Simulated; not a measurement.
## Single-point calculation, with input and output: AlP

- system: AlP (slab, 20 atoms in the cell)
- method: DFT PBE, scalar-relativistic, plane waves, PAW, no spin polarisation

The structure derives from an entry of the Crystallography Open Database. It belongs to a series of runs on one base structure; here: clean surface. Figures and captions count atoms from 1; the log counts them from 0 in places.

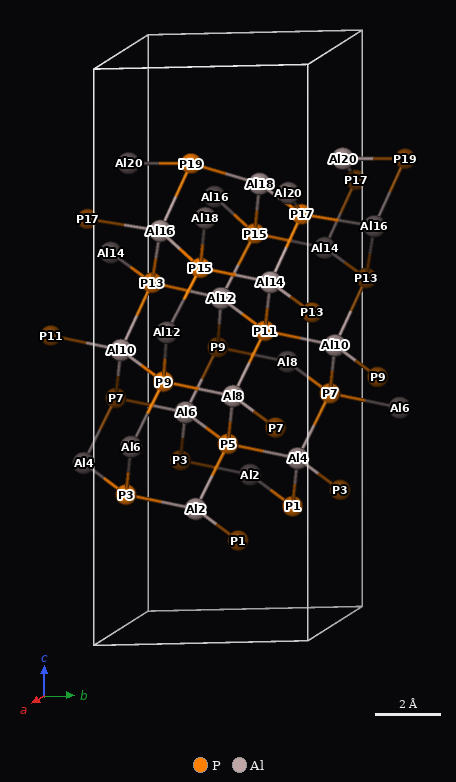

Figure 1. The structure as given in the input (ball-and-stick view of the cell of the calculation, with the vacuum cut short, seen slightly off an axis; neighbours outside the cell are drawn fainter; atoms are numbered from 1 in the order of the input).

## Summary

| quantity | value |
| --- | --- |
| outcome | converged |
| electrons treated | 80 |
| free energy | −12937.2935 eV |
| work function, top face | 5.08 eV |
| work function, bottom face | 5.20 eV |
| Fermi energy | −0.591 eV |
| gap on the k-point mesh | none (metallic) |
| work function (upper face) | 5.08 eV |
| largest force (length of the vector) | 1.822 eV/Å |
| hardware | 2 threads of Intel Xeon (Granite Rapids), 32 GiB of memory available, shared host |
| wall time | 3.8 min (CPU time 7.5 min) |
| peak memory | 2.7 GiB |

The program warns: the exchange-correlation potential is rough where the density is thin.

## The input
```yaml
crystal:
  lattice:
    - [5.451, 0.0, 0.0]
    - [-2.7255, 6.09440327, 0.0]
    - [0.0, 0.0, 28.5793664616]
  atoms:
    - { symbol: P, position: [0.1, 0.7, 0.2974173697] }
    - { symbol: Al, position: [0.7, 0.4, 0.3187418642] }
    - { symbol: P, position: [0.8, 0.1, 0.3400663483] }
    - { symbol: Al, position: [0.4, 0.8, 0.3613908324] }
    - { symbol: P, position: [0.5, 0.5, 0.3827153269] }
    - { symbol: Al, position: [0.1, 0.2, 0.404039811] }
    - { symbol: P, position: [0.2, 0.9, 0.4253642952] }
    - { symbol: Al, position: [0.8, 0.6, 0.4466887793] }
    - { symbol: P, position: [0.9, 0.3, 0.4680132738] }
    - { symbol: Al, position: [0.5, 0.0, 0.4893377579] }
    - { symbol: P, position: [0.5950755796, 0.6965743243, 0.5106724026] }
    - { symbol: Al, position: [0.1978702717, 0.3915296968, 0.5333851609] }
    - { symbol: P, position: [0.307397207, 0.0967137633, 0.5560802709] }
    - { symbol: Al, position: [0.8947969821, 0.7983588944, 0.5754098494] }
    - { symbol: P, position: [-0.0026383916, 0.4973844048, 0.5968254931] }
    - { symbol: Al, position: [0.6014367018, 0.2092392217, 0.6241394661] }
    - { symbol: P, position: [0.7047939869, 0.8958451231, 0.6429395286] }
    - { symbol: Al, position: [0.2909320945, 0.5946204633, 0.6626499008] }
    - { symbol: P, position: [0.4124231937, 0.3051299669, 0.6912209408] }
    - { symbol: Al, position: [0.10962531, -0.0631732159, 0.6818825134] }
basis:
  ecutwfc: 420.0
  fft_grid_basis: typed
kpoints:
  mp_grid: { grid: [12, 10, 1] }
hamiltonian:
  xc: pbe
  pseudopotentials: { kind: paw }
scf:
  occupations: { method: gaussian, width: 0.05 }
output:
  forces: true
  eigenvalues: true
  band_densities:
    - { e_range: [-2.0, -1.0] }
    - { e_range: [-1.0, -0.5] }
    - { e_range: [-0.5, -0.25] }
    - { e_range: [-0.25, 0.0] }
    - { e_range: [0.0, 0.25] }
    - { e_range: [0.25, 0.5] }
    - { e_range: [0.5, 1.0] }
    - { e_range: [1.0, 1.5] }
  band_residual_tolerance: 1.0e-05
  write_potential: true
  elf: true
  write_density: true
  volumetric_format: npy
efield:
  axis: 3
  dipole_correction: true
  ramp_width: 0.04
checkpoint:
  read: start.run
  write: ck
  compress: false
  write_wavefunctions: false
  write_every: 100000
```

Command:
```bash
dft run input.yaml --threads 2 --pin off --max-ram 4423MiB --backend cpu --events-out ev --progress --plain --runs-dir out
```

## What the program printed
```
Engine: dft, x86_64-unknown-linux-gnu
Pseudopotentials: kind: paw
Pseudopotential: P, paw, valence charge 5, recommended cutoff 420 eV (normal), P.paw
Pseudopotential: Al, paw, valence charge 3, recommended cutoff 420 eV (normal), Al.paw
Functional definition: PBE
  parameter kappa = 0.804
  parameter beta = 0.06672455060314922
  exchange = pbe_x(kappa = kappa, mu = beta*pi^2/3)
  correlation = pbe_c(beta = beta)
Crystal: 20 atoms, lattice volume = 949.423 Å³
Basis set: ecut = 420 eV, 18459 PW (Γ), exchange–correlation on 80×90×384 points (8 copies of the dense FFT grid, shifted against one another)
Bands: 60, of which v1, the nominal top of the filled ones, is band 40 counted from 1 (39 counted from 0)
Symmetry: 1 space group operations
Space group: P1 (ITA 1), of the structure as read, at distance tolerance 9.8e-5 Å
k-points: 62 of 120 (time reversal used)
Non-local potential: P, projectors of the file, l = 0: 2, l = 1: 2, l = 2: 2
Non-local potential: Al, projectors of the file, l = 0: 2, l = 1: 2, l = 2: 1
PAW form: soft (Blöchl's): semilocal exchange-correlation on the pseudo side does not see the compensation charge
PAW one-centre angular grid: P, 110 points (default); XC on 64 Gauss nodes
PAW one-centre angular grid: Al, 110 points (default); XC on 64 Gauss nodes
Initial density: read from a saved state, or passed on in memory by an earlier SCF of this step, an earlier step, the calling program or the single point that the run made first
Initial wavefunctions: pseudopotential atomic-orbital guess
Functional: x = pbe(κ = 0.804, μ = 0.2195149727645171), c = pbe(β = 0.06672455060314922)
iter 1 solved again at ethr=3.14e-6 eV; its pass at ethr=3.10e-3 eV (dr2=2.52e-3 eV) is discarded
SCF iter   1: F=—  HF=-12937.293509 eV  |F-HF|=—  |Δ(HF+E_count)|=         —  Δρ=1.45e-4  dr2=2.52e-3  ethr=3.14e-6  p=0.022 e·Å  D=4.18e-3 V/Å  ΔV_dip=-0.12 eV  dr2_dipole=1.22e-3  V_vac-E_F(+/−)=5.08/5.20 eV  ⟨swp⟩=7.2  Hψ=34150  notcnv=0  defer=49
efield: sawtooth ramp at fractional position 0.9800 (handed on by an earlier solve), width 0.0400; the density the first Hamiltonian is built on has a dipole p = 0.022 e·Å; the dipole correction subtracts the counter field D = 4.18e-3 V/Å, which shifts the + side's vacuum level by -0.12 eV against the − side's; the planar-averaged density in the ramp window peaks in size at 1.8e-8 e/Å³
preconditioner: auto → LDOS  [metal: Δε(μ)=0.008 eV  Ē_g=7.856 eV  σ=0.050 eV  W_gap=0.09  n_scr=86 (ndim 8)  ℏωp=10.8 eV  f_vac=0.494  D(μ)=11.51/eV (n_scr^D=58)  β→1.0]
SCF iter   2: F=—  HF=-12937.293427 eV  |F-HF|=—  |Δ(HF+E_count)|=   8.27e-5  Δρ=7.24e-5  dr2=6.54e-4  ethr=3.14e-6  p=0.022 e·Å  D=4.28e-3 V/Å  ΔV_dip=-0.12 eV  dr2_dipole=3.73e-4  V_vac-E_F(+/−)=5.08/5.20 eV  ⟨swp⟩=1.3  Hψ=3869  notcnv=0  defer=15
SCF iter   3: F=—  HF=-12937.293420 eV  |F-HF|=—  |Δ(HF+E_count)|=   6.94e-6  Δρ=2.40e-5  dr2=2.60e-5  ethr=8.17e-7  p=0.022 e·Å  D=4.22e-3 V/Å  ΔV_dip=-0.12 eV  dr2_dipole=6.82e-8  V_vac-E_F(+/−)=5.08/5.20 eV  ⟨swp⟩=1.0  Hψ=3638  notcnv=0  defer=14
SCF iter   4: F=—  HF=-12937.293517 eV  |F-HF|=—  |Δ(HF+E_count)|=   9.71e-5  Δρ=1.67e-5  dr2=1.21e-5  ethr=3.25e-8  p=0.022 e·Å  D=4.22e-3 V/Å  ΔV_dip=-0.12 eV  dr2_dipole=1.68e-6  V_vac-E_F(+/−)=5.08/5.20 eV  ⟨swp⟩=2.3  Hψ=5935  notcnv=0  defer=14
SCF iter   5: F=—  HF=-12937.293516 eV  |F-HF|=—  |Δ(HF+E_count)|=   1.13e-6  Δρ=9.35e-6  dr2=2.65e-6  ethr=1.51e-8  p=0.022 e·Å  D=4.21e-3 V/Å  ΔV_dip=-0.12 eV  dr2_dipole=1.31e-7  V_vac-E_F(+/−)=5.08/5.20 eV  ⟨swp⟩=3.0  Hψ=5250  notcnv=0  defer=14
SCF iter   6: F=—  HF=-12937.293516 eV  |F-HF|=—  |Δ(HF+E_count)|=   2.03e-7  Δρ=4.83e-6  dr2=6.16e-7  ethr=3.31e-9  p=0.022 e·Å  D=4.21e-3 V/Å  ΔV_dip=-0.12 eV  dr2_dipole=3.70e-10  V_vac-E_F(+/−)=5.08/5.20 eV  ⟨swp⟩=2.1  Hψ=5146  notcnv=0  defer=14
SCF iter   7: F=—  HF=-12937.293516 eV  |F-HF|=—  |Δ(HF+E_count)|=   4.36e-8  Δρ=2.08e-6  dr2=1.50e-7  ethr=7.70e-10  p=0.022 e·Å  D=4.21e-3 V/Å  ΔV_dip=-0.12 eV  dr2_dipole=2.71e-8  V_vac-E_F(+/−)=5.08/5.20 eV  ⟨swp⟩=2.1  Hψ=5662  notcnv=0  defer=14
SCF iter   8: F=-12937.293516 eV  HF=-12937.293516 eV  |F-HF|=1.62e-8  |Δ(HF+E_count)|=   1.28e-8  Δρ=8.50e-7  dr2=2.94e-8  ethr=1.25e-10  p=0.022 e·Å  D=4.22e-3 V/Å  ΔV_dip=-0.12 eV  dr2_dipole=7.67e-9  V_vac-E_F(+/−)=5.08/5.20 eV  ⟨swp⟩=31.9  Hψ=42830  notcnv=0
SCF 1 converged in 8 iterations: F = -12937.293516 eV  dr2 = 2.94e-8
  greatest PAW one-centre occupation: 0.813 electrons in one spin orbital (limit 2), on the P atom at site 0 (counted from 0), in its partial waves of l = 0
WARN: The output density's exchange-correlation potential varies sharply where the density is thin. Do not read a vacuum level from v_tot or v_xc, or from such a field of the output density. On a cell that repeats whose density bears no net charge and no dipole along the vacuum's axis use v_es (v_loc + v_h of the components); under efield.dipole_correction with no amplitude use v_es + v_field, which holds any external_charges[].barrier, or the levels of the report's work_function block, which leave it out; under a non-zero efield.amplitude the vacuum is tilted and has no level; on a cell that repeats and bears such a dipole with no correction it is tilted too, and efield.dipole_correction with no amplitude gives each side of its ramp a level where efield: is served; in a cell that repeats whose density bears a net charge (total_charge, or a fill off its count) it is curved and has none; of a slab under crystal.periodic whose density bears no net charge use v_es, which has a level on each side, short of where the two are joined; of another it falls or rises all the way out and has none; of a slab beside external_charges read slab_vacuum_level instead, which it has where they leave it neutral. The grid or the basis barely resolves most such structure, and the values can differ between equally converged runs; as a rule a tighter scf.convergence.dr2_threshold does not remove it. Where the density itself ripples (under the LDA too) a higher basis.ecutwfc lessens it. The files hold the spikes' plane waves up to the density's cutoff. Files: v_tot_of_output_density and the like, and their columns of v_z.tsv (output.write_potential); v_xc_of_output_density and the like, and their columns of v_comp_z.tsv (output.write_potential_components). Measured: with its Gaussian average of σ = 0.25 Å subtracted twice, the exchange-correlation potential is over 0.1 eV at 54 of the grid points where the equally averaged density (valence and model cores) is under 1e-3 e/Å³, and 0.181 eV at the most among them, at an averaged density of 8.3e-4 e/Å³. The input density's (outcome.potential() and, of a run that writes arrays, v_tot and v_xc) is over 0.1 eV, so measured, at 54 points of its own thin density, 0.181 eV at the most. See output.write_potential in the manual, Limitations
SCF converged after 8 iterations
Free energy (F): -12937.293516 eV
Harris-Foulkes:  -12937.293516 eV  (|F-HF|=1.62e-8)
Internal energy: -12937.279348 eV  (E = F + TS)
E sigma→0 (E₀):  -12937.286432 eV
Entropy (-TS):   -0.014167 eV (-0.708 meV/atom)
Fermi energy:    -0.591056 eV
Dipole field:    D = 0.004162 V/Å  (p = 0.021836 e·Å, saw-weighted, corrected)
Work function:   Φ+ = 5.0787 eV   Φ− = 5.1976 eV
Levels:          The Fermi level and band energies are counted from a zero that moves with the ramp; work functions are not
--- Per-component energies (eV) ---
  E_band       = -413.648058
  E_kinetic    = 919.809928
  E_local      = -27588.782937  (includes V_loc(G=0)·N_el)
  E_nonlocal   = 445.421790
  E_hartree    = 13404.499230
  E_xc         = -1004.633750
  E_vxc        = -886.219240  (∫ρ·V_xc dr)
  E_paw        = -10368.070799  (= ΣΔE_a)
  E_vpaw       = -112.887165  (= ΣTr[D̂ρ^β])
  E_aug_tail   = 0.000011  (compensation charges beyond the density's cutoff)
  E_efield     = 0.000045  (sawtooth field / dipole correction)
  E_vefield    = 0.017983  (∫n·V_field dr)
  E_ewald      = 11254.477134
  E_smearing   = -0.014167  (= −TS)
  E_closure    = -0.000000  (closes the sum)
  Σ components = -12937.293516   (vs F -12937.293516, Δ=0.00e0)
--- Forces (eV/Å), atoms counted from 1 ---
  atom   1  P     -0.70549832     0.02893664    -0.48833633
  atom   2  Al     1.31592416     0.68886687     1.05606825
  atom   3  P      0.05762046    -0.48757667    -0.59503670
  atom   4  Al    -0.26157887    -0.02994524    -0.22768145
  atom   5  P     -0.32743718    -0.29839527    -0.35257702
  atom   6  Al    -0.16289511     0.04026975    -0.11745787
  atom   7  P     -0.13215059     0.02470733     0.15802219
  atom   8  Al     0.23984772     0.05246088     0.13248015
  atom   9  P      0.07247772    -0.02944714     0.19558099
  atom  10  Al    -0.08895217     0.00392601     0.23999114
  atom  11  P     -0.00337562    -0.00117257     0.00310916
  atom  12  Al    -0.01228594     0.00996551    -0.00121112
  atom  13  P      0.01724787    -0.00897140     0.00737633
  atom  14  Al    -0.00429887    -0.01162286     0.00173042
  atom  15  P     -0.00490915     0.02427695    -0.01899046
  atom  16  Al     0.00930426     0.00617699     0.00539731
  atom  17  P     -0.03043610    -0.01756886    -0.01557350
  atom  18  Al    -0.00675012     0.00559620     0.00348883
  atom  19  P      0.02958539     0.02068026    -0.00501989
  atom  20  Al    -0.00146892    -0.02115223     0.01867127
  max |Σ_I F_I| component: 3.17e-5 eV/Å
--- Band table (eV; the first three rows and the last of 62) ---
  k-point 0: bands = ["-12.3216", "-11.8242", "-11.1459", "-10.4678", "-10.3147", "-10.2677", "-10.1293", "-10.0825", "-9.6848", "-9.5337", "-6.0984", "-5.8763", "-5.8409", "-5.7837", "-5.6365", "-5.3956", "-4.8180", "-4.4906", "-4.3028", "-4.2330", "-4.0548", "-3.8589", "-3.6946", "-3.6017", "-3.3550", "-3.1893", "-3.1767", "-3.0106", "-2.8861", "-2.7037", "-2.6458", "-2.1533", "-2.0707", "-1.8240", "-1.7139", "-1.4333", "-1.1864", "-1.1033", "-1.0567", "-0.7705", "-0.5031", "0.4729", "1.0769", "1.5575", "1.7986", "2.3660", "2.4856", "2.6220", "2.9313", "3.0368", "3.1634", "3.1869", "3.4533", "3.5046", "3.6977", "3.7385", "3.8737", "3.9440", "4.0735", "4.1520"]
  k-point 1: bands = ["-12.2925", "-11.7969", "-11.1238", "-10.5356", "-10.3913", "-10.2575", "-10.1423", "-10.0756", "-9.6953", "-9.5504", "-6.0474", "-5.9173", "-5.8169", "-5.7442", "-5.5872", "-5.4259", "-4.8267", "-4.4609", "-4.2754", "-4.1883", "-3.9730", "-3.8495", "-3.6800", "-3.5159", "-3.3692", "-3.2327", "-3.2022", "-3.0002", "-2.8597", "-2.6973", "-2.5264", "-2.2768", "-2.0266", "-1.8492", "-1.6743", "-1.4880", "-1.3242", "-1.1207", "-1.0395", "-0.7420", "-0.5149", "0.5103", "1.0878", "1.5464", "1.7748", "2.2486", "2.4382", "2.5059", "2.7452", "2.9691", "3.0969", "3.2269", "3.3369", "3.4420", "3.4915", "3.7450", "3.7761", "3.8455", "4.0379", "4.0904"]
  k-point 2: bands = ["-12.2060", "-11.7162", "-11.0611", "-10.7678", "-10.4189", "-10.3788", "-10.1265", "-10.0920", "-9.7269", "-9.5925", "-6.0198", "-5.9032", "-5.8369", "-5.6783", "-5.4454", "-5.3561", "-4.8591", "-4.4844", "-4.1345", "-3.9863", "-3.9106", "-3.7437", "-3.5561", "-3.4801", "-3.3748", "-3.2582", "-3.1950", "-2.9309", "-2.8524", "-2.5893", "-2.4695", "-2.3374", "-2.0575", "-1.9820", "-1.7428", "-1.5671", "-1.3733", "-1.1722", "-1.1212", "-0.7001", "-0.5411", "0.5639", "1.0768", "1.5298", "1.6162", "1.9924", "2.2038", "2.3632", "2.5923", "2.6915", "2.8935", "3.0139", "3.1739", "3.2982", "3.3432", "3.4259", "3.5566", "3.7753", "3.9823", "4.0564"]
  k-point 61: bands = ["-11.3753", "-11.3150", "-11.0273", "-10.9146", "-10.7300", "-10.6147", "-10.4332", "-10.4178", "-9.9569", "-9.6283", "-6.4927", "-6.2549", "-5.9501", "-5.8512", "-5.7011", "-5.3885", "-5.0711", "-4.8387", "-4.5906", "-4.1066", "-3.9379", "-3.7188", "-3.6519", "-3.1769", "-2.9737", "-2.8174", "-2.6163", "-2.5522", "-2.4383", "-2.3373", "-2.1363", "-2.1113", "-1.9447", "-1.8156", "-1.7621", "-1.6818", "-1.4754", "-1.1944", "-1.0576", "-0.7318", "-0.4829", "0.4561", "1.7726", "1.9198", "2.3406", "2.5507", "2.7572", "2.9601", "3.0181", "3.1515", "3.2147", "3.3974", "3.4737", "3.6150", "3.6870", "3.8298", "3.9241", "4.0661", "4.1539", "4.2139"]
--- Band densities, each state counted as filled ---
  window                                       electrons  max residual (eV)  cut levels
  e_range: [-2, -1]                            13.983333             3.5e-9           0
  e_range: [-1, -0.5]                           5.466667             3.0e-9           0
  e_range: [-0.5, -0.25]                        1.250000             3.5e-9           0
  e_range: [-0.25, 0]                           1.900000             4.6e-9           0
  e_range: [0, 0.25]                            2.100000             2.6e-6           0
  e_range: [0.25, 0.5]                          0.000000                  -           0
  e_range: [0.5, 1]                             0.000000                  -           0
  e_range: [1, 1.5]                             2.283333             3.5e-6           0
```

## File band_densities.tsv
```
# window	n_electrons	max_residual_ev	n_cut_levels
# fermi_ev = -0.591056
# range_zeros_ev = -0.591056
# range_zeros_ev: from where a range's energies are measured, in spin up and in spin down where the run solves two channels
e_range_-2_-1	13.983333	3.534e-9	0
e_range_-1_-0.5	5.466667	3.047e-9	0
e_range_-0.5_-0.25	1.250000	3.499e-9	0
e_range_-0.25_0	1.900000	4.606e-9	0
e_range_0_0.25	2.100000	2.646e-6	0
e_range_0.25_0.5	0.000000	-	0
e_range_0.5_1	0.000000	-	0
e_range_1_1.5	2.283333	3.512e-6	0
```

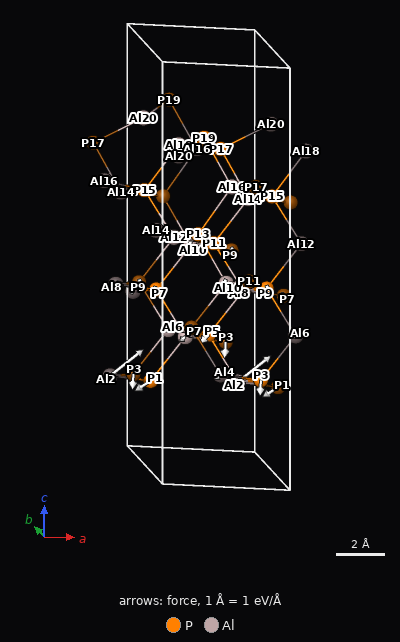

Figure 2. Forces on the atoms as white arrows (ball-and-stick view of the cell of the calculation, with the vacuum cut short, seen slightly off an axis; neighbours outside the cell are drawn fainter; atoms are numbered from 1 in the order of the input); the smallest are left out. The largest act on Al2 (1.82 eV/Å); P1 (0.86 eV/Å); P3 (0.77 eV/Å); P5 (0.57 eV/Å). The geometry is not a stationary point of this energy.

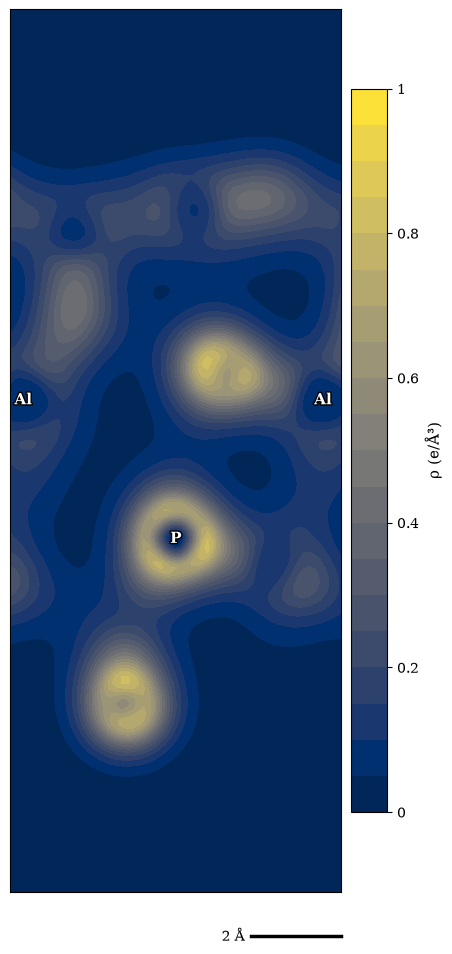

Figure 3. Valence electron density on the (100) plane of the calculation cell, a cut from vacuum to vacuum. Atoms in the plane: P and Al. The density dies away to nearly zero in the vacuum. In a PAW calculation such maps are meaningful between the atoms, not at the nuclei.

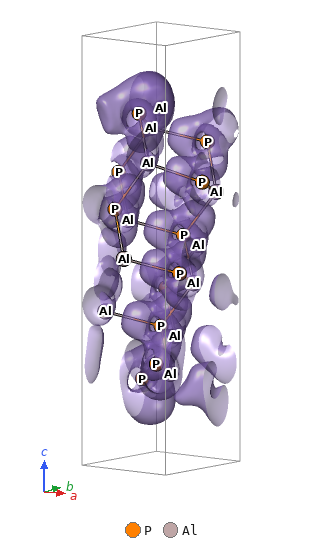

Figure 4. Isosurface of the electron localisation function at 0.75 (purple), seen at an oblique angle. Core shells and regions of very low density are left out. Sticks mark near contacts. Counts are for one cell; the picture repeats the cell along the surface.  Values along the shortest contacts: Al–P (2.35 Å): the ELF peaks at about 0.90 between the atoms, which marks a shared electron pair.
